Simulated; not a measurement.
**AlBH3O: single-point calculation**

System: AlBH3O, multiplicity 2.
Method: UKS PBE-D4/def2-TZVPP.

The geometry comes from this level: PBE0-D4/def2-TZVP.

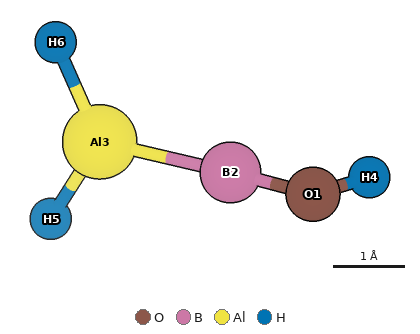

**Figure 1.** The input geometry (ball-and-stick view, seen at a tilt; atoms are numbered from 1 in the order of the input). Sticks mark near contacts. Bond lengths as drawn: Al–B 2.02 Å, Al–H 1.58 Å, B–O 1.31 Å and H–O 0.96 Å.

## Input
```yaml
crystal:
  periodic: [false, false, false]
  atoms:
    - {symbol: O, position_ang: [-1.283694, -1.553693, -0.381339]}
    - {symbol: B, position_ang: [-0.504532, -0.533924, -0.122078]}
    - {symbol: Al, position_ang: [0.614496, 1.096233, 0.309714]}
    - {symbol: H, position_ang: [-0.877522, -2.357192, -0.727890]}
    - {symbol: H, position_ang: [0.842936, 2.147687, -0.853303]}
    - {symbol: H, position_ang: [1.208316, 1.200890, 1.774895]}
basis:
  gaussian: {orbitals: def2-TZVPP}
magnetization: {spin_polarized: true, initial_magnetization: 1}
hamiltonian: {xc: pbe, dispersion: d4}
```

Launch command:
```bash
dft run in.yaml --threads 2 --pin off --events-out ev --progress --plain --max-ram 4352MiB
```

## What the program printed
```
Functional definition: PBE
  name "PBE"
  cite "Perdew, Burke & Ernzerhof, Phys. Rev. Lett. 77, 3865 (1996) doi:10.1103/PhysRevLett.77.3865"
  parent pbe
  parameter kappa = 0.804
  parameter beta = 0.06672455060314922
  exchange = pbe_x(kappa = kappa, mu = beta*pi^2/3)
  correlation = pbe_c(beta = beta)
766 factors; their error is unknown
mean field evaluation 1: about -9356.5927 eV, gradient 3.9e1 eV
mean field evaluation 2: about -9331.7380 eV, gradient 8.7e1 eV
mean field evaluation 4: about -9362.0734 eV, gradient 4.0e0 eV
mean field evaluation 8: about -9362.1593 eV, gradient 1.5e-1 eV
mean field evaluation 16: about -9362.1594 eV, gradient 2.7e-5 eV
mean field -9362.15937001 eV, -344.0530109484 hartree, gradient 2.7e-5 eV, S^2 0.753675; 0 other end points of the search recorded, 0 dependent functions left out
reference -9362.15941405 eV, -344.0530125666 hartree; 15, 14 occupied and 131, 132 virtual orbitals, 766 factors
Total energy: -9362.23880494 eV, -344.0559301283 hartree
```

## Summary

- outcome: converged
- total energy: −9362.2388 eV
- mean-field energy: −9362.1594 eV
- dispersion energy: −0.0794 eV
- ⟨S²⟩: 0.754
- SCF solution under orbital rotations: stable
- hardware: 2 threads of Arm Neoverse V2, 23 GiB of memory available, shared host
- wall time: 2 s (CPU time 3.8 s)
- peak memory: 0.16 GiB
